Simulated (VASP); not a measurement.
# Infrared spectrum of BaTe from first principles

BaTe in the cubic space group Fm3̄m, a = 6.896 Å. Zone-centre modes computed with LDA in VASP (10 × 10 × 10 k-points), at the computed lattice constants. Each line is drawn with a width of 4 cm⁻¹, chosen for the plot; the lines are those of transverse modes, and the longitudinal ones of polar modes lie higher.

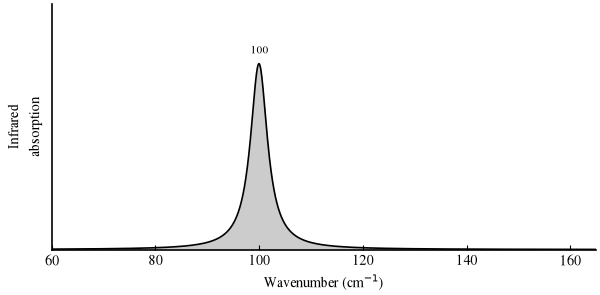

With two atoms in the primitive cell there are 3 optical modes. The two transverse ones lie at 100.0 cm⁻¹; the longitudinal one is lifted by its electric field.

Cost of the run (VASP, DFPT phonons and dielectric response, LDA, BaTe, 2 atoms, k-mesh 10×10×10, cutoff 500 eV): 8 min of wall time on 4 MPI ranks of AMD EPYC 7R43 (Zen 3), shared host.
